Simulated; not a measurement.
# Simulated XPS, UPS and emission spectra of Sn, part 3 of 3

What would valence photoemission of Sn look like, and what sets its shape?

DFT, r2SCAN, plane-wave PAW, default files, scalar-relativistic (the session's first sound run).

So far. Step 2 (Self-consistent run, DOS and bands): At the Fermi level the DOS is 0.86 states/eV a cell, and on the broadened curves Sn 5p holds 82 % of the total there.

The database entry behind the starting cell differs from later determinations by our own check (about 0.15 % long, nanocrystals), so it need not match the best structure at ambient conditions.

## Step 5: With LDA

This step: DFT, LDA, plane-wave PAW, default files, scalar-relativistic.

The run is repeated with LDA on the same cell, to see how much the levels hang on the functional.

File input.yaml:

```yaml
crystal:
  lattice:
    - [-2.919644075, 2.919644075, 1.5938]
    - [2.919644075, -2.919644075, 1.5938]
    - [2.919644075, 2.919644075, -1.5938]
  atoms:
    - { symbol: Sn, position: [0.75, 0.25, 0.5] }
    - { symbol: Sn, position: [0.0, 0.0, 0.0] }
kpoints:
  mp_grid: { grid: [14, 14, 14] }
  band_path:
    path:
      - [[0.0, 0.0, 0.0], [0.0, 0.0, 0.5], [-0.5, 0.5, 0.5], [0.0, 0.0, 0.0], [0.324499, 0.324499, -0.324499]]
      - [[-0.324499, 0.675501, 0.324499], [-0.5, 0.5, 0.5]]
      - [[0.0, 0.0, 0.5], [0.25, 0.25, 0.25], [0.0, 0.5, 0.0], [0.0, 0.0, 0.0]]
    npoints: 11
scf:
  occupations: { method: fermi_dirac, width: 0.05 }
  n_extra_bands: 8
hamiltonian:
  xc: lda
  pseudopotentials: { kind: paw }
output:
  forces: true
  stress: true
  dos:
    projected: true
    de: 0.05
    e_range: [-28, 12]
    nscf_kmesh: { grid: [24, 24, 24] }
  fatbands: true
```

The run is started by

```sh
$ dft run input.yaml --threads 2 --pin off --max-ram 4096MiB --backend cpu --events-out ev --progress --plain --runs-dir out
```

Numbers of over 12 decimals in the logs are rounded to 6 here.

Log:

```text
[...]
Crystal: 2 atoms, lattice volume = 54.344 Å³
Basis set: ecut = 420 eV, 1093 PW (Γ)
Bands: 22, of which v1, the nominal top of the filled ones, is band 14 counted from 1 (13 counted from 0)
Symmetry: 16 space group operations
[...]
k-points: 244 of 2744
[...]
SCF iter   1: F=—  HF=-11759.061918 eV  |F-HF|=—  |Δ(HF+E_count)|=         —  Δρ=6.43e-3  dr2=1.02e-2  ethr=1.77e-3  ⟨swp⟩=6.3  Hψ=28144  notcnv=0  defer=71
[...]
SCF iter   7: F=-11759.054681 eV  HF=-11759.054681 eV  |F-HF|=7.06e-8  |Δ(HF+E_count)|=   2.39e-7  Δρ=1.02e-5  dr2=9.33e-8  ethr=3.57e-10  ⟨swp⟩=7.7  Hψ=27422  notcnv=0
SCF 1 converged in 7 iterations: F = -11759.054681 eV  dr2 = 9.33e-8
[...]
SCF converged after 7 iterations
Free energy (F): -11759.054681 eV
[...]
Internal energy: -11759.045102 eV  (E = F + TS)
E sigma→0 (E₀):  -11759.049891 eV
Entropy (-TS):   -0.009579 eV (-4.789 meV/atom)
Fermi energy:    10.354408 eV
[...]
--- Stress (GPa, compression-positive) ---
       -2.048696       0.000000       0.000000
        0.000000      -2.048696      -0.000000
        0.000000      -0.000000      -2.049184
  P = ⅓ Tr σ = -2.0489 GPa (-20.489 kbar)
--- Band table (eV; the first three rows and the last of 244) ---
  k-point 0: bands = [... 10 lower, -0.7813, 6.6182, 8.4181, 8.4181, 13.4694, 16.5397, 16.5397, 17.0944, ... 4 higher]
  k-point 1: bands = [... 10 lower, -0.7354, 6.2199, 8.4729, 8.7299, 13.6817, 16.0752, 16.2767, 17.1158, ... 4 higher]
  k-point 2: bands = [... 10 lower, -0.5979, 5.4265, 8.6365, 9.2808, 14.3012, 15.2396, 15.6433, 16.9531, ... 4 higher]
  k-point 243: bands = [... 10 lower, 2.7637, 2.7637, 5.6129, 5.6129, 15.3514, 15.3514, 19.6434, 19.6434, ... 4 higher]
```

It took 9.7 s on 2 threads of AMD EPYC 9R45, shared host; peak memory 0.84 GiB; 19 s of CPU time.

Numbers from this step:

| Quantity | Value |
| --- | --- |
| free energy | -11759.0547 eV |
| energy at zero smearing | -11759.0499 eV |
| smearing term TS | 0.009579 eV |
| Fermi energy | 10.35 eV |
| pressure | -2.049 GPa |
| share of occupied states in no projected shell | 0.0019 of the occupied states in the window |
| DOS at the Fermi level | 0.9484 states/eV/cell |

The electronic bands at the labelled points (eV, zero at the Fermi level; # counts the bands kept):

| point | #1 | #2 | #3 | #4 | #5 | #6 | #7 | #8 |
| --- | --- | --- | --- | --- | --- | --- | --- | --- |
| Γ | -11.13 | -3.73 | -1.94 | -1.94 | 3.12 | 6.19 | 6.19 | 6.74 |
| X | -8.90 | -8.90 | 0.63 | 0.63 | 1.59 | 1.59 | 5.95 | 5.95 |
| M | -7.59 | -7.59 | -4.74 | -4.74 | 5.00 | 5.00 | 9.29 | 9.29 |
| Γ | -11.13 | -3.73 | -1.94 | -1.94 | 3.12 | 6.19 | 6.19 | 6.74 |
| Z | -6.58 | -5.63 | -2.98 | -2.88 | -2.88 | 3.02 | 5.60 | 5.60 |
| jump to Z0 | -6.58 | -5.63 | -2.98 | -2.88 | -2.88 | 3.02 | 5.60 | 5.60 |
| M | -7.59 | -7.59 | -4.74 | -4.74 | 5.00 | 5.00 | 9.29 | 9.29 |
| jump to X | -8.90 | -8.90 | 0.63 | 0.63 | 1.59 | 1.59 | 5.95 | 5.95 |
| P | -6.05 | -6.05 | -3.48 | -3.48 | 3.57 | 3.57 | 3.90 | 3.90 |
| N | -6.99 | -5.41 | -2.35 | -1.66 | -1.12 | 2.34 | 2.83 | 4.67 |
| Γ | -11.13 | -3.73 | -1.94 | -1.94 | 3.12 | 6.19 | 6.19 | 6.74 |

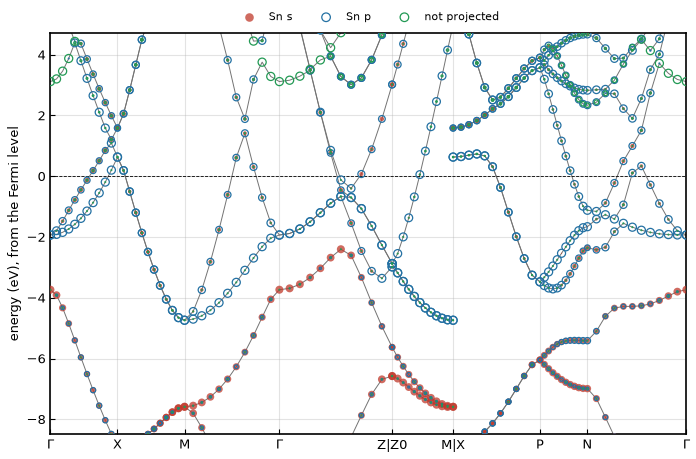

Electronic bands along the path; dots are coloured as in the legend, and their area grows with the weight.

Simulated valence spectra by photon energy, shown to 13 eV, since a deeper line would dwarf them at some energies; the 100 % can be that line's tail at the edge; this run's widths, added to any smearing of the DOS itself: Gaussian 0.1 eV, Lorentzian 0.1 eV plus 0.08 an eV of depth. The intensity by binding energy, zero at the Fermi level; values in % of the maximum within 13 eV:

| binding energy (eV) | 21.2 eV | 40.8 eV | 150 eV | 1486.7 eV | 5950 eV |
| --- | --- | --- | --- | --- | --- |
| -1 | 2.01 | 8.65 | 2.13 | 8.54 | 3.35 |
| 0 | 37.9 | 44.0 | 25.9 | 44.1 | 33.2 |
| 1 | 94.0 | 94.5 | 51.7 | 90.8 | 69.2 |
| 2 | 77.3 | 81.5 | 46.7 | 79.8 | 61.1 |
| 3 | 62.2 | 71.4 | 46.4 | 73.2 | 57.7 |
| 4 | 30.8 | 47.1 | 38.8 | 53.6 | 44.2 |
| 5 | 17.3 | 44.0 | 52.8 | 59.1 | 54.7 |
| 6 | 16.4 | 49.6 | 64.6 | 69.3 | 65.8 |
| 7 | 19.9 | 67.6 | 99.8 | 99.6 | 99.7 |
| 8 | 19.1 | 60.6 | 77.2 | 84.2 | 78.8 |
| 9 | 15.3 | 52.8 | 56.1 | 69.0 | 58.7 |
| 10 | 9.62 | 46.5 | 40.0 | 57.7 | 43.0 |
| 11 | 3.47 | 39.6 | 19.6 | 44.3 | 23.4 |
| 12 | - | 40.2 | 7.02 | 40.1 | 12.1 |

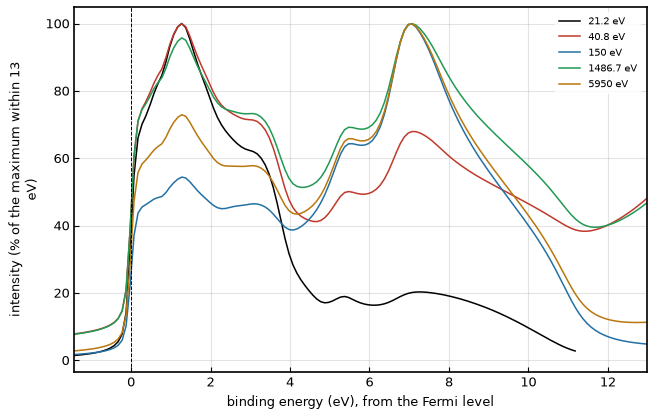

Intensity against binding energy.

Spectra as before, but with a recipe of its own (widths, and in some runs the light), which changes peak heights and what is resolved: Gaussian 0.1 eV, Lorentzian 0.1 eV plus 0.08 times the binding energy, linear light, analyser at 10°, Fermi edge at 300 K; some photon energies differ too.

Side by side:

| quantity | this run | base run | difference |
| --- | --- | --- | --- |
| DOS at the Fermi level (states/eV/cell) | 0.9484 | 0.8614 | 0.0870 |

## Step 6: Other settings: scf.algorithm = "density_mixing"

This step: DFT, r2SCAN, plane-wave PAW, default files, scalar-relativistic; changed: scf.algorithm = "density_mixing".

Some settings are changed to see whether the read-outs move.

File input.yaml:

```yaml
crystal:
  lattice:
    - [-2.919644075, 2.919644075, 1.5938]
    - [2.919644075, -2.919644075, 1.5938]
    - [2.919644075, 2.919644075, -1.5938]
  atoms:
    - { symbol: Sn, position: [0.75, 0.25, 0.5] }
    - { symbol: Sn, position: [0.0, 0.0, 0.0] }
kpoints:
  mp_grid: { grid: [14, 14, 14] }
scf:
  occupations: { method: fermi_dirac, width: 0.05 }
  n_extra_bands: 8
  algorithm: density_mixing
hamiltonian:
  xc: r2scan
  pseudopotentials: { kind: paw }
output:
  forces: true
  stress: true
  dos:
    projected: true
    de: 0.05
    e_range: [-28, 12]
    nscf_kmesh: { grid: [24, 24, 24] }
```

Log:

```text
[...]
Crystal: 2 atoms, lattice volume = 54.344 Å³
Basis set: ecut = 500 eV, 1365 PW (Γ), exchange–correlation on 144×144×144 points (64 copies of the dense FFT grid, shifted against one another)
Bands: 22, of which v1, the nominal top of the filled ones, is band 14 counted from 1 (13 counted from 0)
Symmetry: 16 space group operations
[...]
k-points: 244 of 2744
[...]
SCF iter   1: F=—  HF=-12077.007284 eV  |F-HF|=—  |Δ(HF+E_count)|=         —  Δρ=5.55e-3  dr2=7.10e-3  dr2_τ=1.71e-3  ethr=1.77e-3  ⟨swp⟩=6.3  Hψ=28072  notcnv=0  defer=63
[...]
SCF iter   6: F=-12077.028789 eV  HF=-12077.028789 eV  |F-HF|=4.51e-8  |Δ(HF+E_count)|=   1.12e-6  Δρ=1.19e-5  dr2=6.01e-8  dr2_τ=2.13e-9  ethr=3.57e-10  ⟨swp⟩=8.1  Hψ=31953  notcnv=0
SCF 1 converged in 6 iterations: F = -12077.028789 eV  dr2 = 6.01e-8
[...]
SCF converged after 6 iterations
Free energy (F): -12077.028789 eV
[...]
Internal energy: -12077.020633 eV  (E = F + TS)
E sigma→0 (E₀):  -12077.024711 eV
Entropy (-TS):   -0.008156 eV (-4.078 meV/atom)
Fermi energy:    10.643603 eV
[...]
--- Stress (GPa, compression-positive) ---
        0.786846       0.000000       0.000000
        0.000000       0.786846      -0.000000
        0.000000      -0.000000       0.945100
  P = ⅓ Tr σ = 0.8396 GPa (8.396 kbar)
--- Band table (eV; the first three rows and the last of 244) ---
  k-point 0: bands = [... 10 lower, -1.0006, 7.0257, 8.5077, 8.5077, 14.0169, 17.2246, 17.2246, 17.8507, ... 4 higher]
  k-point 1: bands = [... 10 lower, -0.9522, 6.5244, 8.5655, 8.9243, 14.2336, 16.6844, 16.9620, 17.8716, ... 4 higher]
  k-point 2: bands = [... 10 lower, -0.8068, 5.6227, 8.7384, 9.5851, 14.8701, 15.7609, 16.3205, 17.7012, ... 4 higher]
  k-point 243: bands = [... 10 lower, 2.7928, 2.7928, 5.6266, 5.6266, 15.9613, 15.9613, 20.6252, 20.6252, ... 4 higher]
```

The job ended after 17 s (2 threads; peak memory 1.1 GiB; 33 s of CPU time).

Numbers from this step:

- free energy: -12077.0288 eV
- energy at zero smearing: -12077.0247 eV
- smearing term TS: 0.008156 eV
- Fermi energy: 10.64 eV
- pressure: 0.8396 GPa
- share of occupied states in no projected shell: 0.0022 of the occupied states in the window
- DOS at the Fermi level: 0.8614 states/eV/cell

The free energy moves by 0.0 meV an atom against the base run, the DOS at the Fermi level from 0.86 to 0.86 states/eV.

## Step 7: Another try

In this try the input is made faulty on purpose, to show what that does.

This step: DFT, r2SCAN, plane-wave PAW, default files, scalar-relativistic; changed: basis.ENCUT = 60, scf.max_iter = 80.

input.yaml: that of step 6 with these lines changed.

```diff
@@ -13,3 +13,3 @@
   n_extra_bands: 8
-  algorithm: density_mixing
+  max_iter: 80
 hamiltonian:
@@ -25 +25,3 @@
     nscf_kmesh: { grid: [24, 24, 24] }
+basis:
+  ENCUT: 60
```

Log:

```text
Error: YAML parse error: error: line 27 column 3: unknown field `ENCUT`, expected one of ecutwfc, ecutrho_ratio, smooth_cutoff_half_width, xc_grid, low_memory, fft_grid_basis, precision, gaussian, splines
  --> <input>:27:3
   |
25 |     nscf_kmesh: { grid: [24, 24, 24] }
26 | basis:
27 |   ENCUT: 60
   |   ^ unknown field `ENCUT`, expected one of ecutwfc, ecutrho_ratio, smooth_cutoff_half_width, xc_grid, low_memory, fft_grid_basis, precision, gaussian, splines
```

Run time: 0.02 s. Hardware: 2 threads; peak memory 0.03 GiB.

The input was rejected at the start.

The program's message: “Error: YAML parse error: error: line 27 column 3: unknown field `ENCUT`, expected one of ecutwfc, ecutrho_ratio, smooth_cutoff_half_width, xc_grid, low_memory, fft_grid_basis, precision, gaussian, spl …”

The change that led to it: basis.ENCUT = 60.

## Step 8: Results

* least gap on the mesh and the path: under 0.05 eV or none
* strongest listed peak within 13 eV of the zero, at 1486.7 eV: 1.4 eV binding, mostly Sn 5p
* strongest listed peak within 13 eV of the zero, at 21.2 eV: 1.4 eV binding, mostly Sn 5p
* r²SCAN (19 s on 2 threads): no clear gap, highest Al Kα peak within 13 eV at 1.4 eV (Sn 5p)
* spin–orbit (2.9 min on 2 threads): no clear gap, highest Al Kα peak within 13 eV at 7.3 eV (Sn 5s)
* RPBE (9.3 s on 2 threads): no clear gap, highest Al Kα peak within 13 eV at 7.0 eV (Sn 5s)
* LDA (9.7 s on 2 threads): no clear gap, highest Al Kα peak within 13 eV at 7.0 eV (Sn 5s)
* other settings (17 s on 2 threads): no clear gap, highest Al Kα peak within 13 eV at 7.2 eV (Sn 5s)

What this shows: Sn is without a gap at the base level, and its valence spectrum changes with photon energy as the shells' cross sections do. At 21.2 eV the valence spectrum has its highest listed peak within 10.8 eV at 1.4 eV (Sn 5p). At 1486.7 eV the valence spectrum has its highest listed peaks within 13 eV at 1.4 eV (Sn 5p), 5.7 eV (Sn 5s) and 7.3 eV (Sn 5s), and the deeper Sn 4d line at 22.1 eV is higher still (without the spin–orbit splitting that a measurement shows). The shell named is the one with most of the intensity, cross sections included, not always the one with most states there. In the main run, from 1486.7 eV towards hard X-rays the Sn 5s share grows by 14 points, as its cross section falls more slowly with photon energy than those of the shells it gains on. At 21.2 eV the area is led by Sn 5p (99 %), at 8047.8 eV by Sn 4d (74 %), a shell that the model's window at 21.2 eV leaves out. Kohn–Sham levels aren't quasiparticle energies, so peak positions are approximate. Semilocal functionals underbind filled localised shells, so the Sn 4d peak should lie deeper in a measurement, and spin–orbit coupling splits d and f lines of heavy atoms. Each run has its own recipe for the spectra (widths, photon energies, in some runs the light), so peak heights and places can differ between runs for that reason too.

[Logs are printed without paths, hosts, clocks, repeated set-up lines and the standing remarks that a program may print on its own settings, such as how far it seeks lower states.]

[Hosts, paths, dates, database ids (printed as entryN), source tags and the programs' standing remarks are cut or masked in the printed files.]

[Maps of the electrostatic potential energy from the program leave out the sawtooth potential of an applied field or a dipole correction, so their vacuum need not be flat; work functions include it.]

[Peak lists hold at most the 14 tallest peaks of each spectrum; further lines can be left out.]
